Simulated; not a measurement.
System: SbAs, space group R-3m (No. 166), 2 atoms in the cell, SbAs type.

Space group R-3m:H (No. 166). a = 4.025 Å, b = 4.025 Å, c = 10.837 Å, α = 90.00°, β = 90.00°, γ = 120.00°
```
atom  site  symmetry       x       y       z
  Sb    3b       -3m  0.6667  0.3333  0.8333
  As    3a       -3m  0.0000  0.0000  0.0000
```

Method: DFT PBE, spin-orbit coupling, plane waves, PAW, 8×8×8 k mesh, 420 eV cutoff, Gaussian smearing of 0.05 eV.

What does the calculation give for the electronic structure? The path is Γ–T–H2|H0–L–Γ–S0|S2–F–Γ.

A metal: 4 spinor bands cross the Fermi level along this path (the two partners of a degenerate pair count as two). The last band that the electron count would fill rises to 0.14 eV above the Fermi level between T and H2, leaving holes there, and the next band dips to 0.70 eV below it between H0 and L, holding electrons: an overlap of 0.84 eV. At F the nearest levels lie 3.29 eV below and 2.52 eV above the Fermi level.

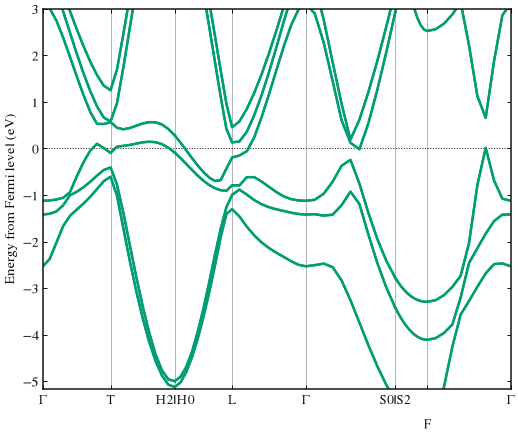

Band structure. Energies are counted from the Fermi level.

The PBE single point with spin-orbit coupling behind this (2 atoms in its input) took 87 s on 4 threads of Intel Xeon at 2.5 GHz (Skylake/Cascade Lake), with a peak memory of 1.1 GiB. The host was shared, and the program was a development build.
